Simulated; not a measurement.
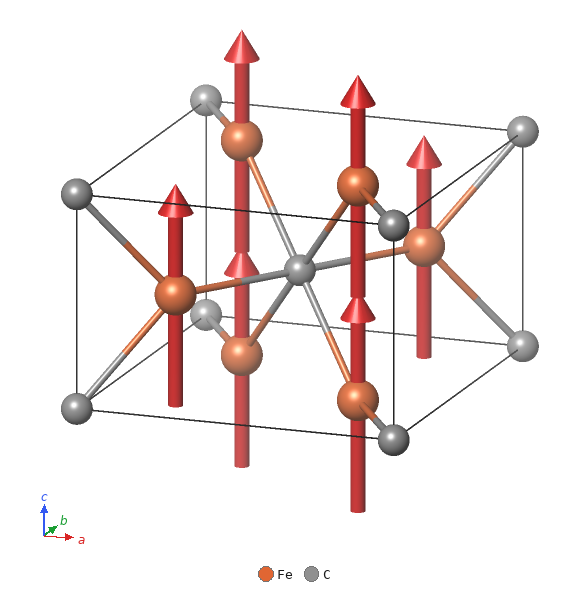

The image is a ball-and-stick drawing of a crystal, viewed slightly off an axis. The edges of the simulation cell are marked. Arrows are the site magnetic moments above 0.25 μB (those induced on non-metal atoms are left out); longer means larger, in their computed directions (spin part only); red points roughly along the largest moment (counted as +), blue roughly against it and purple across it.

This is the state reached for Fe2C. Results below were computed with DFT PBE, spin-orbit coupling, plane waves, PAW; the settings were E_cut = 420 eV, the zone sampled with 8×6×10 points, Gaussian smearing of 0.05 eV, spinor wavefunctions.

Q: Classify the order and state the moments.

A: Ferromagnetic (within this cell). Site moments: 4 Fe +1.6 μB. The net spin moment of the whole cell is 6.6 μB.

The cell started as an entry, possibly a prediction, of the Crystallography Open Database. It was relaxed at fixed volume with the program, DFT PBE, spin-orbit coupling, plane waves, PAW.

At this level of theory the run's own cell isn't at rest (stretched, at -4 GPa), so its distances can differ from those at equilibrium, the more so the softer the solid, and its magnetic state may change on relaxation.

Run time: the PBE fixed-volume relaxation with spin-orbit coupling behind this (6 atoms in its input) needed 3.7 min (wall time) on 4 threads of Arm Neoverse V2, with a peak memory of 1.5 GiB. The command was `dft run input.yaml --threads 4 --pin off --max-ram 7168MiB --backend cpu --events-out ev --progress --plain --runs-dir out`. The host was shared, so the time is rough. The program was a development build.
